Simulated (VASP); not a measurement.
# Bi2Te2Se with r2SCAN: from relaxation to properties, part 2 of 3

Aim: relax Bi2Te2Se with r2SCAN, compute its properties on that cell and hold them against experiment. The start is a computed cell from the Materials Project.

VASP 6.6.1; r2SCAN; plane waves and PAW (Bi_d, Te, Se).

So far, gap on the k-mesh (eV): step 2 (relaxing cell and atoms (r2SCAN)) 0.716. The relaxed cell has a = 4.324, c = 31.749 Å (conventional setting).

**3. Density, ELF and potential (r2SCAN)**

The relaxed cell gets a fresh self-consistent run, on a basis set for its own volume, to fix the density and to check the remaining stress.

The input, INCAR:

```
SYSTEM = Bi2Te2Se
PREC = Accurate
ENCUT = 400
EDIFF = 1E-06
NELM = 100
ISMEAR = 0
SIGMA = 0.05
LREAL = .FALSE.
ALGO = Normal
METAGGA = R2SCAN
LASPH = .TRUE.
NBANDS = 30
LORBIT = 11
LWAVE = .FALSE.
LCHARG = .TRUE.
ISIF = 2
LELF = .TRUE.
LVHAR = .TRUE.
```

The input, POSCAR:

```
Bi2Te2Se
1.0
    2.1619484089      1.2482014959     10.5829682072
   -2.1619484089      1.2482014959     10.5829682072
    0.0000000000     -2.4964029917     10.5829682072
Bi Te Se
2 2 1
Direct
    0.6081859505      0.6081859505      0.6081859505
    0.3918140495      0.3918140495      0.3918140495
    0.2196261693      0.2196261693      0.2196261693
    0.7803738307      0.7803738307      0.7803738307
    0.0000000000      0.0000000000      0.0000000000
```

The input, KPOINTS:

```
Automatic mesh
0
Gamma
6 6 6
0 0 0
```

Potentials, in the order of the species: Bi_d, Te and Se (PBE family, release 64).

The run is started by

```sh
$ mpirun -np 4 vasp_std
```

Output:

```text
[banner, memory and clock lines left out]
running    4 mpi-ranks, on    1 nodes
 distrk:  each k-point on    4 cores,    1 groups
 distr:  one band on    1 cores,    4 groups

 POSCAR found type information on POSCAR BiTeSe
 POSCAR found :  3 types and       5 ions
 [... a notice as in an earlier step ...]

 LDA part: xc-table for (None), standard interpolation
|                                                                             |
|           W    W    AA    RRRRR   N    N  II  N    N   GGGG   !!!           |
|           W    W   A  A   R    R  NN   N  II  NN   N  G    G  !!!           |
|           W    W  A    A  R    R  N N  N  II  N N  N  G       !!!           |
|           W WW W  AAAAAA  RRRRR   N  N N  II  N  N N  G  GGG   !            |
|           WW  WW  A    A  R   R   N   NN  II  N   NN  G    G                |
|           W    W  A    A  R    R  N    N  II  N    N   GGGG   !!!           |
|                                                                             |
|     The number of bands has been changed from the values supplied in        |
|     The orbitals not found in the WAVECAR file will be initialized with     |
|     random numbers, which is usually adequate. For correlated               |
|     calculations, however, you should redo the groundstate calculation.     |
|     I found NBANDS = 30. Now, NBANDS = 32.                                  |
|                                                                             |

 POSCAR, INCAR and KPOINTS ok, starting setup
 FFT: planning ... GRIDC
 FFT: planning ... GRID_SOFT
 FFT: planning ... GRID
 WAVECAR not read
 entering main loop
       N       E                     dE             d eps       ncg     rms          rms(c)
DAV:   1     0.236193812331E+03    0.23619E+03   -0.19731E+04  2048   0.125E+03
DAV:   2    -0.152115164624E+03   -0.38831E+03   -0.37292E+03  2256   0.348E+02
DAV:   3    -0.192518060644E+03   -0.40403E+02   -0.39134E+02  2632   0.130E+02
DAV:   4    -0.194115657632E+03   -0.15976E+01   -0.15942E+01  2328   0.292E+01
DAV:   5    -0.194171911438E+03   -0.56254E-01   -0.56250E-01  2848   0.507E+00    0.609E+00
DAV:   6    -0.183788525538E+03    0.10383E+02   -0.30041E+00  2512   0.193E+01    0.495E+00
DAV:   7    -0.183827680770E+03   -0.39155E-01   -0.54652E-01  2432   0.344E+00    0.213E+00
DAV:   8    -0.183844622297E+03   -0.16942E-01   -0.34533E-02  2280   0.166E+00    0.794E-01
DAV:   9    -0.183849118494E+03   -0.44962E-02   -0.78303E-03  2280   0.640E-01    0.166E-01
DAV:  10    -0.183849261864E+03   -0.14337E-03   -0.84812E-04  2544   0.237E-01    0.114E-01
DAV:  11    -0.183849405552E+03   -0.14369E-03   -0.62587E-04  2184   0.174E-01    0.486E-02
DAV:  12    -0.183849391770E+03    0.13782E-04   -0.54028E-05  2312   0.627E-02    0.181E-02
DAV:  13    -0.183849392744E+03   -0.97413E-06   -0.14398E-05  2568   0.332E-02    0.553E-03
DAV:  14    -0.183849393666E+03   -0.92211E-06   -0.11701E-06  1272   0.957E-03
   1 F= -.18384939E+03 E0= -.18384939E+03  d E =-.240570E-19
```

It took 16 min on 4 MPI ranks of AMD EPYC 7R43, shared host; peak memory 1.4 GiB.

OUTCAR, selected parts (step 3):

```text
  LATTYP: Found a trigonal (rhomboedric) cell.
 ALAT       =    10.8734191482
 COS(alpha) =     0.9209342511

The static configuration has the point symmetry D_3d.

 Found     32 irreducible k-points:

   k-points           NKPTS =     32   k-points in BZ     NKDIM =     32   number of bands    NBANDS=     32

   ENCUT  =  400.0 eV  29.40 Ry    5.42 a.u.  17.73 17.73 17.73*2*pi/ulx,y,z

   NELECT =      48.0000    total number of electrons

 E-fermi :   4.9352

 k-point     1 :       0.0000    0.0000    0.0000
  band No.  band energies     occupation
    ...
     20       3.5000      2.00000
     21       3.5000      2.00000
     22       3.9053      2.00000
     23       3.9053      2.00000
     24       4.6343      2.00000
     25       5.3499      0.00000
     26       6.1426      0.00000
     27       6.1426      0.00000
     28       7.0713      0.00000
     29       7.3457      0.00000
    ...

 k-point     2 :       0.1667    0.0000    0.0000
  band No.  band energies     occupation
    ...
     20       3.2392      2.00000
     21       3.6041      2.00000
     22       3.7759      2.00000
     23       3.8030      2.00000
     24       4.0983      2.00000
     25       6.1831      0.00000
     26       6.7088      0.00000
     27       6.8124      0.00000
     28       7.3019      0.00000
     29       7.5417      0.00000
    ...

  Total        0.0107331      0.0107331      0.0152921      0.0000000      0.0000000      0.0000000
  in kB        0.1003564      0.1003564      0.1429846      0.0000000      0.0000000      0.0000000
  external PRESSURE =       0.1145658 kB  Pullay stress =       0.0000000 kB

  energy-cutoff  :      400.00
  volume of cell :      171.35
      direct lattice vectors                 reciprocal lattice vectors
     2.161948409  1.248201496 10.582968207     0.231272864  0.133525450  0.031497150
    -2.161948409  1.248201496 10.582968207    -0.231272864  0.133525450  0.031497150
     0.000000000 -2.496402992 10.582968207     0.000000000 -0.267050900  0.031497150

 POSITION                                       TOTAL-FORCE (eV/Angst)
 -----------------------------------------------------------------------------------
      0.00000      0.00000     19.30924         0.000000     -0.000000     -0.003295
      0.00000      0.00000     12.43967         0.000000      0.000000      0.003295
      0.00000      0.00000      6.97289         0.000000     -0.000000     -0.009272
      0.00000      0.00000     24.77601         0.000000      0.000000      0.009272
      0.00000      0.00000      0.00000         0.000000      0.000000      0.000000
 -----------------------------------------------------------------------------------
    total drift:                                0.000000      0.000000      0.000000

  FREE ENERGIE OF THE ION-ELECTRON SYSTEM (eV)
  ---------------------------------------------------
  free  energy   TOTEN  =      -183.8493936659 eV

  energy  without entropy=     -183.8493936659  energy(sigma->0) =     -183.84939367

 total charge
# of ion       s       p       d       tot
------------------------------------------
    1        1.579   1.080   9.943  12.603
    2        1.579   1.080   9.943  12.603
    3        1.399   1.970   0.021   3.390
    4        1.399   1.970   0.021   3.390
    5        1.470   2.359   0.019   3.849
--------------------------------------------------
tot          7.426   8.460  19.948  35.833

[... 3 parts as in an earlier step ...]

[... 6 further parts left out ...]
```

This step gave:

- SCF cycles: 14
- bands: 32
- free energy (TOTEN): -183.8494 eV
- Fermi energy: 4.935 eV
- pressure: 0.01146 GPa
- gap on the k-mesh: 0.7156 eV
- least direct gap on the k-mesh: 0.7156 eV

Valence electrons inside each PAW sphere by angular momentum. Sphere charges, by row:

```csv
atom,s (e),p (e),d (e),tot (e)
Bi1,1.579,1.08,9.943,12.6
Bi2,1.579,1.08,9.943,12.6
Te3,1.399,1.97,0.021,3.39
Te4,1.399,1.97,0.021,3.39
Se5,1.47,2.359,0.019,3.849
```

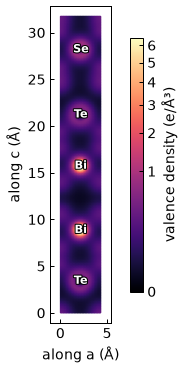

Valence density in the ac plane of the conventional cell at fractional y = 0.000, with atoms of Bi and Te and Se within 0.2 Å of it. It is the smooth field of the valence electrons, not physical close to the nuclei. The map starts off the cell's origin, so that atoms lie inside it. The colour scale is stretched toward low values.

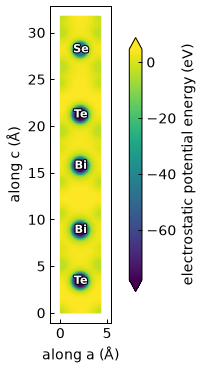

Electrostatic potential energy in the ac plane of the conventional cell at fractional y = 0.000, with atoms of Bi and Te and Se within 0.2 Å of it. With pseudopotentials it is smooth inside the atoms' cores, unlike the true potential. The map starts off the cell's origin, so that atoms lie inside it.

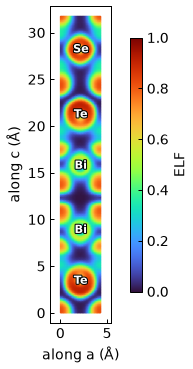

ELF in the ac plane of the conventional cell at fractional y = 0.000, with atoms of Bi and Te and Se within 0.2 Å of it. It is the smooth field of the valence electrons, not physical close to the nuclei. The map starts off the cell's origin, so that atoms lie inside it.

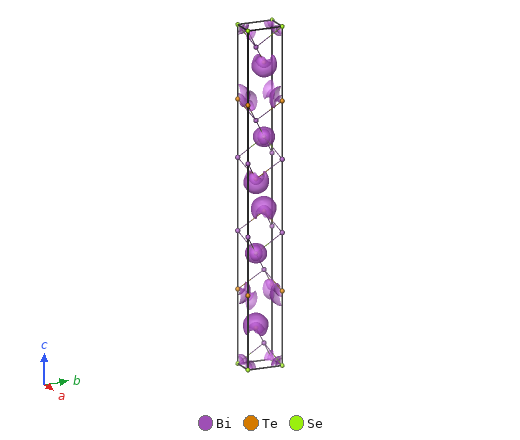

Surface of ELF = 0.83. Bonds to atoms that aren't drawn are left out.

In this run the pressure is 0.01 GPa, small enough to go on.

**4. Bands along the symmetry lines (r2SCAN)**

Levels along the symmetry lines show where the bands peak and cross; KPOINTS_OPT computes them in the converged potential.

INCAR, as its differences from that of step 3:

```diff
@@ -11,8 +11,6 @@
 LASPH = .TRUE.
-NBANDS = 30
+NBANDS = 39
 LORBIT = 11
 LWAVE = .FALSE.
-LCHARG = .TRUE.
-ISIF = 2
-LELF = .TRUE.
-LVHAR = .TRUE.
+LCHARG = .FALSE.
+KPAR = 4
```

POSCAR is that of step 3.

KPOINTS is that of step 3.

The input, KPOINTS_OPT:

```
Line mode
16
Line-mode
Reciprocal
  0.00000000   0.00000000   0.00000000 GAMMA
  0.50000000   0.00000000   0.00000000 L

  0.50000000   0.00000000   0.00000000 L
  0.50000000   0.17594058  -0.17594058 B1

  0.82405942   0.50000000   0.17594058 B
  0.50000000   0.50000000   0.50000000 Z

  0.50000000   0.50000000   0.50000000 Z
  0.00000000   0.00000000   0.00000000 GAMMA

  0.00000000   0.00000000   0.00000000 GAMMA
  0.33797029   0.00000000  -0.33797029 X

  0.66202971   0.33797029   0.00000000 Q
  0.50000000   0.50000000   0.00000000 F

  0.50000000   0.50000000   0.00000000 F
  0.66202971   0.66202971   0.17594058 P1

  0.66202971   0.66202971   0.17594058 P1
  0.50000000   0.50000000   0.50000000 Z

  0.50000000   0.00000000   0.00000000 L
  0.82405942   0.33797029   0.33797029 P
```

The run is started by

```sh
$ mpirun -np 4 vasp_std
```

Output:

```text
[banner, memory and clock lines left out]
running    4 mpi-ranks, on    1 nodes
[...]
[... a notice as in an earlier step ...]

 LDA part: xc-table for (None), standard interpolation
 POSCAR, INCAR and KPOINTS ok, starting setup
[...]
entering main loop
       N       E                     dE             d eps       ncg     rms          rms(c)
DAV:   1     0.236094160319E+03    0.23609E+03   -0.19250E+04  2504   0.102E+03
DAV:   2    -0.149456092393E+03   -0.38555E+03   -0.36540E+03  2626   0.297E+02
DAV:   3    -0.192349625550E+03   -0.42894E+02   -0.41805E+02  3084   0.116E+02
DAV:   4    -0.194091906162E+03   -0.17423E+01   -0.17362E+01  2973   0.259E+01
[...]
DAV:  12    -0.183849391536E+03    0.23125E-04   -0.77871E-05  2914   0.671E-02    0.188E-02
DAV:  13    -0.183849394324E+03   -0.27880E-05   -0.30075E-05  3182   0.426E-02    0.399E-03
DAV:  14    -0.183849393879E+03    0.44573E-06   -0.17275E-06  2153   0.958E-03
   1 F= -.18384939E+03 E0= -.18384939E+03  d E =-.836372E-11
 Start KPOINTS_OPT (optional k-point list driver)
k-point batch [1-32\144]
       N       E                     dE             ncg
DAV:   1     0.112888722056E+04   -0.27951E+05     2504
DAV:   2    -0.114468076767E+05   -0.12576E+05     2712
DAV:   3    -0.128178035105E+05   -0.13710E+04     3133
DAV:   4    -0.128707810620E+05   -0.52978E+02     2942
DAV:   5    -0.128734377720E+05   -0.26567E+01     3580
DAV:   6    -0.128734863087E+05   -0.48537E-01     3251
DAV:   7    -0.128734875028E+05   -0.11941E-02     3591
DAV:   8    -0.128734875246E+05   -0.21775E-04     3170
DAV:   9    -0.128734875251E+05   -0.46466E-06     1817
[...]
k-point batch [97-128\144]
       N       E                     dE             ncg
DAV:   1     0.102266105960E+04   -0.28191E+05     2496
DAV:   2    -0.113831933536E+05   -0.12406E+05     2600
DAV:   3    -0.127800230398E+05   -0.13968E+04     3058
DAV:   4    -0.128353538354E+05   -0.55331E+02     3000
DAV:   5    -0.128380210699E+05   -0.26672E+01     3545
DAV:   6    -0.128380709866E+05   -0.49917E-01     3307
DAV:   7    -0.128380721724E+05   -0.11858E-02     3569
```

Run time: 51 min. Hardware: 4 MPI ranks.

The run was cut off at its time limit.

The self-consistent loop had finished, and the limit fell in the path of KPOINTS_OPT; fewer path points or more time would be the way on.

**5. Total and projected DOS (r2SCAN)**

A density of states needs more k-points than a total energy; ISMEAR = -5 takes tetrahedra, and LORBIT projects the states on the PAW spheres. The mesh is finer than in the run before.

INCAR, as its differences from that of step 4:

```diff
@@ -5,3 +5,3 @@
 NELM = 100
-ISMEAR = 0
+ISMEAR = -5
 SIGMA = 0.05
@@ -16 +16,2 @@
 KPAR = 4
+NEDOS = 2001
```

POSCAR is that of step 4.

The input, KPOINTS:

```
Automatic mesh
0
Gamma
9 9 9
0 0 0
```

The run is started by

```sh
$ mpirun -np 4 vasp_std
```

Output:

```text
[... set-up lines as in an earlier step ...]
 entering main loop
       N       E                     dE             d eps       ncg     rms          rms(c)
DAV:   1     0.236345036754E+03    0.23635E+03   -0.19191E+04  6630   0.102E+03
DAV:   2    -0.149439406515E+03   -0.38578E+03   -0.36447E+03  6929   0.297E+02
DAV:   3    -0.192334768556E+03   -0.42895E+02   -0.41736E+02  8307   0.116E+02
DAV:   4    -0.194094025420E+03   -0.17593E+01   -0.17524E+01  7993   0.259E+01
DAV:   5    -0.194170535790E+03   -0.76510E-01   -0.76504E-01  9346   0.496E+00    0.606E+00
DAV:   6    -0.183785747385E+03    0.10385E+02   -0.26981E+00  8241   0.158E+01    0.494E+00
DAV:   7    -0.183825625611E+03   -0.39878E-01   -0.52016E-01  7938   0.287E+00    0.212E+00
DAV:   8    -0.183842699162E+03   -0.17074E-01   -0.31943E-02  7611   0.137E+00    0.821E-01
DAV:   9    -0.183847369877E+03   -0.46707E-02   -0.82137E-03  7839   0.544E-01    0.169E-01
DAV:  10    -0.183847436580E+03   -0.66703E-04   -0.81792E-04  8356   0.199E-01    0.115E-01
DAV:  11    -0.183847569343E+03   -0.13276E-03   -0.69399E-04  7709   0.166E-01    0.577E-02
DAV:  12    -0.183847544925E+03    0.24418E-04   -0.80428E-05  7770   0.685E-02    0.190E-02
DAV:  13    -0.183847548051E+03   -0.31264E-05   -0.32574E-05  8502   0.442E-02    0.440E-03
DAV:  14    -0.183847547396E+03    0.65473E-06   -0.20463E-06  5714   0.108E-02
   1 F= -.18384755E+03 E0= -.18384755E+03  d E =0.000000E+00
```

Elapsed: 39 min, on 4 MPI ranks; peak memory 4.1 GiB; 2.6 h of CPU time.

From OUTCAR (step 5):

```text
The static configuration has the point symmetry D_3d.

 Found     85 irreducible k-points:

   k-points           NKPTS =     85   k-points in BZ     NKDIM =     85   number of bands    NBANDS=     39

   NELECT =      48.0000    total number of electrons

 E-fermi :   4.6512

 k-point     1 :       0.0000    0.0000    0.0000
  band No.  band energies     occupation
    ...
     20       3.5006      2.00000
     21       3.5006      2.00000
     22       3.9056      2.00000
     23       3.9056      2.00000
     24       4.6356      2.00000
     25       5.3497      0.00000
     26       6.1430      0.00000
     27       6.1430      0.00000
     28       7.0712      0.00000
     29       7.3460      0.00000
    ...

 k-point     2 :       0.1111   -0.0000    0.0000
  band No.  band energies     occupation
    ...
     20       3.4442      2.00000
     21       3.5257      2.00000
     22       3.7694      2.00000
     23       3.7789      2.00000
     24       4.2814      2.00000
     25       6.0247      0.00000
     26       6.4653      0.00000
     27       6.6249      0.00000
     28       7.0634      0.00000
     29       7.4200      0.00000
    ...

  Total        0.0457037      0.0457037      0.0260592      0.0000000      0.0000000      0.0000000
  in kB        0.4273397      0.4273397      0.2436589      0.0000000      0.0000000      0.0000000
  external PRESSURE =       0.3661127 kB  Pullay stress =       0.0000000 kB

 POSITION                                       TOTAL-FORCE (eV/Angst)
 -----------------------------------------------------------------------------------
      0.00000      0.00000     19.30924         0.000000     -0.000000     -0.015410
      0.00000      0.00000     12.43967         0.000000      0.000000      0.015410
      0.00000      0.00000      6.97289         0.000000     -0.000000     -0.003302
      0.00000      0.00000     24.77601         0.000000      0.000000      0.003302
      0.00000      0.00000      0.00000         0.000000     -0.000000      0.000000
 -----------------------------------------------------------------------------------
    total drift:                                0.000000      0.000000      0.000000

  FREE ENERGIE OF THE ION-ELECTRON SYSTEM (eV)
  ---------------------------------------------------
  free  energy   TOTEN  =      -183.8475473963 eV

  energy  without entropy=     -183.8475473963  energy(sigma->0) =     -183.84754740

 total charge
# of ion       s       p       d       tot
------------------------------------------
    1        1.580   1.080   9.943  12.603
    2        1.580   1.080   9.943  12.603
    3        1.399   1.970   0.021   3.390
    4        1.399   1.970   0.021   3.390
    5        1.470   2.360   0.019   3.849
--------------------------------------------------
tot          7.427   8.459  19.947  35.834

[... 6 parts as in an earlier step ...]

[... 6 further parts left out ...]
```

This step gave:

- bands: 39
- irreducible k-points: 85
- free energy (TOTEN): -183.8475 eV
- Fermi energy: 4.651 eV
- pressure: 0.03661 GPa
- gap on the k-mesh: 0.7141 eV
- least direct gap on the k-mesh: 0.7141 eV

(Part 2 of 3 ends here.)

[Lines on the potential files, build, host, timing and source positions are cut from VASP's logs without a mark.]

[Logs are printed without paths, hosts, clocks, repeated set-up lines and the standing remarks that a program may print on its own settings, such as how far it seeks lower states.]

[Hosts, paths, dates, database ids (printed as entryN), source tags and the programs' standing remarks are cut or masked in the printed files.]

[A measured line is paired with the nearest computed mode of its activity, which favours agreement.]

[In band tables of VASP the shares of atoms and orbitals are scaled to a sum of 1 inside the atoms' spheres.]
